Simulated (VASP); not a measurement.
## Born-charge calculation of SiO₂ (part 1 of 3)

- system: SiO₂ (P4₂/mnm, 6 atoms in the cell)
- method: Kohn-Sham DFT of a periodic cell, LDA, VASP PAW LDA potentials, recommended, no spin polarisation (VASP 6.6.1)

The structure derives from an entry of the Crystallography Open Database.

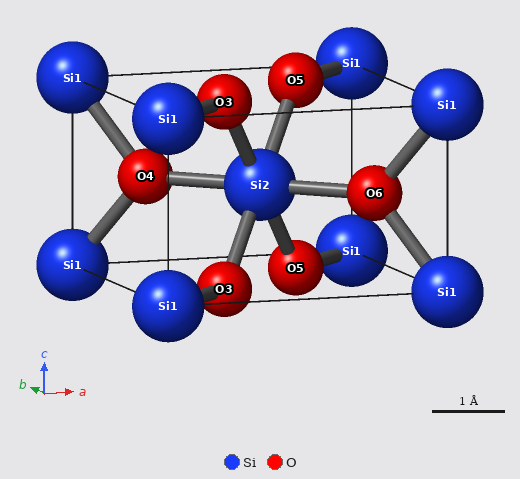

The structure as given in the input (ball-and-stick view of the cell of the calculation, seen slightly off an axis; atoms are numbered from 1 in the order of the input).

INCAR:
```
SYSTEM = SiO2
PREC     = Accurate       ! precision mode
ENCUT    = 350            ! plane-wave cutoff, eV
EDIFF    = 1E-8           ! SCF threshold, eV
ISMEAR   = 0              ! smearing method
SIGMA    = 0.02           ! smearing width, eV
LREAL    = .FALSE.        ! projectors in reciprocal space
LASPH    = .TRUE.         ! aspherical terms in the spheres
NELM     = 80             ! most SCF steps
ALGO     = Normal         ! electronic algorithm
ISIF     = 2              ! what is computed and relaxed
LWAVE    = .FALSE.        ! write WAVECAR
LCHARG   = .FALSE.        ! write CHGCAR
GGA      = CA             ! functional
LEPSILON = .TRUE.         ! dielectric tensor by DFPT
IBRION   = 8              ! ionic algorithm
NSW      = 1              ! ionic steps
```

KPOINTS:
```
Automatic mesh
0
G
  6 6 8
  0 0 0
```

POSCAR:
```
SiO2
1.0
    4.1540100000      0.0000000000      0.0000000000
    0.0000000000      4.1540100000      0.0000000000
    0.0000000000      0.0000000000      2.6659500000
Si O
2 4
Direct
    0.0000000000      0.0000000000      0.0000000000
    0.5000000000      0.5000000000      0.5000000000
    0.3053900000      0.3053900000      0.0000000000
    0.1946100000      0.8053900000      0.5000000000
    0.6946100000      0.6946100000      0.0000000000
    0.8053900000      0.1946100000      0.5000000000
```

Command:
```bash
cat potpaw_LDA.64/Si/POTCAR potpaw_LDA.64/O/POTCAR > POTCAR
mpirun -np 1 vasp_std > vasp.out
```

OSZICAR:
```
N       E                     dE             d eps       ncg     rms          rms(c)
DAV:   1     0.112953614693E+03    0.11295E+03   -0.14520E+04  2004   0.112E+03
DAV:   2    -0.517657792431E+02   -0.16472E+03   -0.15736E+03  2636   0.271E+02
DAV:   3    -0.566508959256E+02   -0.48851E+01   -0.48655E+01  2392   0.508E+01
DAV:   4    -0.566871892912E+02   -0.36293E-01   -0.36261E-01  2364   0.484E+00
DAV:   5    -0.566876137020E+02   -0.42441E-03   -0.42436E-03  2340   0.483E-01    0.177E+01
DAV:   6    -0.523197145479E+02    0.43679E+01   -0.15975E+01  2260   0.271E+01    0.865E+00
DAV:   7    -0.522174811317E+02    0.10223E+00   -0.54663E-01  2352   0.489E+00    0.314E+00
DAV:   8    -0.521816411234E+02    0.35840E-01   -0.20347E-02  2268   0.136E+00    0.105E+00
DAV:   9    -0.521758826107E+02    0.57585E-02   -0.44624E-03  2360   0.599E-01    0.245E-01
DAV:  10    -0.521758883971E+02   -0.57863E-05   -0.15190E-04  2316   0.113E-01    0.480E-02
[... 132 further cycles ...]
RMM:   3    -0.348506754435E+00   -0.13766E-02   -0.94673E-04  5027   0.204E-01    0.129E-01
RMM:   4    -0.350878784667E+00   -0.23720E-02   -0.96163E-04  5090   0.201E-01    0.222E-02
RMM:   5    -0.350792573050E+00    0.86212E-04   -0.44266E-05  5943   0.442E-02    0.354E-03
RMM:   6    -0.350829976723E+00   -0.37404E-04   -0.15913E-06  6227   0.545E-03    0.102E-03
RMM:   7    -0.350828452632E+00    0.15241E-05   -0.42991E-07  6232   0.116E-03    0.145E-04
RMM:   8    -0.350827318195E+00    0.11344E-05   -0.50333E-08  6251   0.260E-04    0.705E-05
RMM:   9    -0.350827649249E+00   -0.33105E-06   -0.15379E-08  6053   0.145E-04    0.141E-05
RMM:  10    -0.350827975293E+00   -0.32604E-06   -0.37081E-08  5769   0.124E-04    0.476E-06
RMM:  11    -0.350827915476E+00    0.59818E-07   -0.65235E-09  5955   0.108E-04    0.111E-06
RMM:  12    -0.350827915085E+00    0.39027E-09   -0.42177E-09  5195   0.104E-04    0.238E-07
 Linear response finished
```

Parts of OUTCAR:
```
SYSTEM = SiO2
   PREC = Accurate
   ENCUT = 350
   EDIFF = 1E-8
   ISMEAR = 0
   LREAL = .FALSE.
   LASPH = .TRUE.
   NELM = 80
   ISIF = 2
   GGA = CA
   LEPSILON = .TRUE.
   IBRION = 8
   NSW = 1

 ion  position               nearest neighbor table
   1  0.000  0.000  0.000-   4 1.76   6 1.76   4 1.76   6 1.76   5 1.79   3 1.79
   2  0.500  0.500  0.500-   3 1.76   5 1.76   3 1.76   5 1.76   4 1.79   6 1.79
   3  0.305  0.305  0.000-   2 1.76   2 1.76   1 1.79
   4  0.195  0.805  0.500-   1 1.76   1 1.76   2 1.79
   5  0.695  0.695  0.000-   2 1.76   2 1.76   1 1.79
   6  0.805  0.195  0.500-   1 1.76   1 1.76   2 1.79

  LATTYP: Found a simple tetragonal cell.
 ALAT       =     4.1540100000
 C/A-ratio  =     0.6417774632

  Lattice vectors:

 A1 = (   4.1540100000,   0.0000000000,   0.0000000000)
 A2 = (   0.0000000000,   4.1540100000,   0.0000000000)
 A3 = (   0.0000000000,   0.0000000000,   2.6659500000)

Analysis of symmetry for initial positions (statically):
=====================================================================
 Subroutine PRICEL returns:
 Original cell was already a primitive cell.

 Routine SETGRP: Setting up the symmetry group for a
 simple tetragonal supercell.

 Subroutine GETGRP returns: Found 16 space group operations
 (whereof  8 operations were pure point group operations)
 out of a pool of 16 trial point group operations.

The static configuration has the point symmetry D_2h.
 The point group associated with its full space group is D_4h.

Analysis of symmetry for dynamics (positions and initial velocities):
=====================================================================
 Subroutine PRICEL returns:
 Original cell was already a primitive cell.

 Routine SETGRP: Setting up the symmetry group for a
 simple tetragonal supercell.

 Subroutine GETGRP returns: Found 16 space group operations
 (whereof  8 operations were pure point group operations)
 out of a pool of 16 trial point group operations.

The dynamic configuration has the point symmetry D_2h.
 The point group associated with its full space group is D_4h.

 Subroutine INISYM returns: Found 16 space group operations
 (whereof  8 operations are pure point group operations),
 and found     1 'primitive' translations

----------------------------------------------------------------------------------------

                                     Primitive cell

  volume of cell :      46.0031

  direct lattice vectors                    reciprocal lattice vectors
     4.154010000  0.000000000  0.000000000     0.240731245  0.000000000  0.000000000
     0.000000000  4.154010000  0.000000000     0.000000000  0.240731245  0.000000000
     0.000000000  0.000000000  2.665950000     0.000000000  0.000000000  0.375100808

  length of vectors
     4.154010000  4.154010000  2.665950000     0.240731245  0.240731245  0.375100808

  position of ions in fractional coordinates (direct lattice)
     0.000000000  0.000000000  0.000000000
     0.500000000  0.500000000  0.500000000
     0.305390000  0.305390000  0.000000000
     0.194610000  0.805390000  0.500000000
     0.694610000  0.694610000  0.000000000
     0.805390000  0.194610000  0.500000000

  ion indices of the primitive-cell ions
   primitive index   ion index
                 1           1
                 2           2
                 3           3
                 4           4
                 5           5
                 6           6

----------------------------------------------------------------------------------------

 KPOINTS: Automatic mesh

Automatic generation of k-mesh.
 Grid dimensions read from file:
 generate k-points for:    6    6    8

 Generating k-lattice:

  Cartesian coordinates                     Fractional coordinates (reciprocal lattice)
     0.040121874  0.000000000  0.000000000     0.166666667  0.000000000  0.000000000
     0.000000000  0.040121874  0.000000000     0.000000000  0.166666667  0.000000000
     0.000000000  0.000000000  0.046887601     0.000000000  0.000000000  0.125000000

  Length of vectors
     0.040121874  0.040121874  0.046887601

  Shift w.r.t. Gamma in fractional coordinates (k-lattice)
     0.000000000  0.000000000  0.000000000

 Subroutine IBZKPT returns following result:
 ===========================================

 Found     50 irreducible k-points:

 Following reciprocal coordinates:
            Coordinates               Weight
  0.000000  0.000000  0.000000      1.000000
  0.166667  0.000000  0.000000      4.000000
  0.333333  0.000000  0.000000      4.000000
  0.500000  0.000000  0.000000      2.000000
  0.166667  0.166667  0.000000      4.000000
  0.333333  0.166667  0.000000      8.000000
  0.500000  0.166667  0.000000      4.000000
  0.333333  0.333333  0.000000      4.000000
  0.500000  0.333333  0.000000      4.000000
  0.500000  0.500000  0.000000      1.000000
  0.000000  0.000000  0.125000      2.000000
  0.166667  0.000000  0.125000      8.000000
  0.333333  0.000000  0.125000      8.000000
  0.500000  0.000000  0.125000      4.000000
  0.166667  0.166667  0.125000      8.000000
  0.333333  0.166667  0.125000     16.000000
  0.500000  0.166667  0.125000      8.000000
  0.333333  0.333333  0.125000      8.000000
  0.500000  0.333333  0.125000      8.000000
  0.500000  0.500000  0.125000      2.000000
  0.000000  0.000000  0.250000      2.000000
  0.166667  0.000000  0.250000      8.000000
  0.333333  0.000000  0.250000      8.000000
  0.500000  0.000000  0.250000      4.000000
 [... further k-points ...]
   k-points           NKPTS =     50   k-points in BZ     NKDIM =     50   number of bands    NBANDS=     20
   number of dos      NEDOS =    301   number of ions     NIONS =      6
   total plane-waves  NPLWV =  12544
   dimension x,y,z NGX =    28 NGY =   28 NGZ =   16
   dimension x,y,z NGXF=    56 NGYF=   56 NGZF=   32
   ions per type =               2   4
   NGX,Y,Z   is equivalent  to a cutoff of  11.21, 11.21,  9.98 a.u.
   NGXF,Y,Z  is equivalent  to a cutoff of  22.41, 22.41, 19.95 a.u.
 SYSTEM =  SiO2
   PREC   = accura    normal or accurate (medium, high low for compatibility)
   ISTART =      0    job   : 0-new  1-cont  2-samecut
   ICHARG =      2    charge: 1-file 2-atom 10-const
   ISPIN  =      1    spin polarized calculation?
   LNONCOLLINEAR =      F non collinear calculations
   LSORBIT =      F    spin-orbit coupling
   LASPH  =      T    aspherical Exc in radial PAW
   ENCUT  =  350.0 eV  25.72 Ry    5.07 a.u.   6.34  6.34  4.07*2*pi/ulx,y,z
   NELM   =     80;   NELMIN=  2; NELMDL= -5     # of ELM steps
   EDIFF  = 0.1E-07   stopping-criterion for ELM
   LREAL  =      F    real-space projection
   EDIFFG = 0.1E-06   stopping-criterion for IOM
   NSW    =      1    number of steps for IOM
   IBRION =      8    ionic relax: 0-MD 1-quasi-New 2-CG
   NFREE  =      0    steps in history (QN), initial steepest desc. (CG)
   ISIF   =      2    stress and relaxation
   ISYM   =      2    0-nonsym 1-usesym 2-fastsym
   POTIM  = 0.5000    time-step for ionic-motion
   TEBEG  =    0.0;   TEEND  =   0.0 temperature during run
   PSTRESS=    0.0 pullay stress
   NELECT =      32.0000    total number of electrons
   NUPDOWN=      -1.0000    fix difference up-down
   EMIN   =  10.00;   EMAX   =-10.00  energy-range for DOS
   EFERMI =   0.00;   METHOD = LEGACY
   ISMEAR =     0;   SIGMA  =   0.02  broadening in eV -4-tet -1-fermi 0-gaus
   EFERMI_NEDOS =   21; number of points for ismear=-14 and -15
   IALGO  =     38    algorithm
   IMIX   =      4    mixing-type and parameters
     AMIX     =   0.40;   BMIX     =  1.00
     AMIX_MAG =   1.60;   BMIX_MAG =  1.00
  volume/ion in A,a.u.               =       7.67        51.74
  Fermi-wavevector in a.u.,A,eV,Ry     =   1.450538  2.741119 28.627484  2.104061
  Thomas-Fermi vector in A             =   2.568139
   LORBIT       =      0    0 simple, 1 ext, 2 COOP (PROOUT), +10 PAW based schemes
   GGA     = CA    functional components
   LHFCALC =     F    Hartree Fock is set to
   AEXX    =    0.0000 exact exchange contribution
   IVDW    =     0    specifies the selected vdW correction
   LEPSILON=     T    determine dielectric tensor
   LRPA    =     F    only Hartree local field effects (RPA)
 non-spin polarized calculation
 Gauss-broadening in eV      SIGMA  =   0.02
  energy-cutoff  :      350.00
  volume of cell :       46.00
 maximum number of plane-waves:       697
 NGX is ok and might be reduce to    28
   NGX = 13   NGY = 13   NGZ =  9

--------------------------------------- Ionic step        1  -------------------------------------------

 number of electron      31.9999924 magnetization

 E-fermi :   8.3414     XC(G=0): -12.7976     alpha+bet :-17.0926

 val. band max:        8.2601228741   @ k =   0.0000   0.0000   0.0000
 cond. band min:      14.0191629855   @ k =   0.0000   0.0000   0.0000
 fundamental gap:      5.7590401114
 Fermi energy:         8.3413530342

 k-point     1 :       0.0000    0.0000    0.0000
  band No.  band energies     occupation
      1     -14.2940      2.00000
      2     -10.4959      2.00000
      3     -10.4959      2.00000
      4     -10.2192      2.00000
      5      -2.7851      2.00000
      6       1.6546      2.00000
      7       1.6546      2.00000
      8       1.7470      2.00000
      9       2.6774      2.00000
     10       3.0314      2.00000
     11       5.0062      2.00000
     12       5.0062      2.00000
     13       5.6972      2.00000
     14       7.3384      2.00000
     15       7.3384      2.00000
     16       8.2601      2.00000
     17      14.0192      0.00000
     18      14.7028      0.00000
     19      16.5904      0.00000
     20      16.5904      0.00000

 k-point     2 :       0.1667    0.0000    0.0000
  band No.  band energies     occupation
      1     -14.1428      2.00000
      2     -11.1868      2.00000
      3     -10.4160      2.00000
      4      -9.8450      2.00000
      5      -2.5915      2.00000
      6       0.9123      2.00000
      7       1.7062      2.00000
      8       2.3343      2.00000
      9       2.8069      2.00000
     10       3.6037      2.00000
     11       4.7493      2.00000
     12       5.0876      2.00000
     13       5.7357      2.00000
     14       6.7569      2.00000
     15       7.2941      2.00000
     16       8.0386      2.00000
     17      14.4391      0.00000
     18      14.9662      0.00000
     19      16.6463      0.00000
     20      16.6887      0.00000
```

Time and hardware: the VASP run behind this (6 atoms in its input) took 4.1 min on one MPI rank of Intel Xeon Platinum 8488C (Sapphire Rapids). The host was shared, so the time is rough.
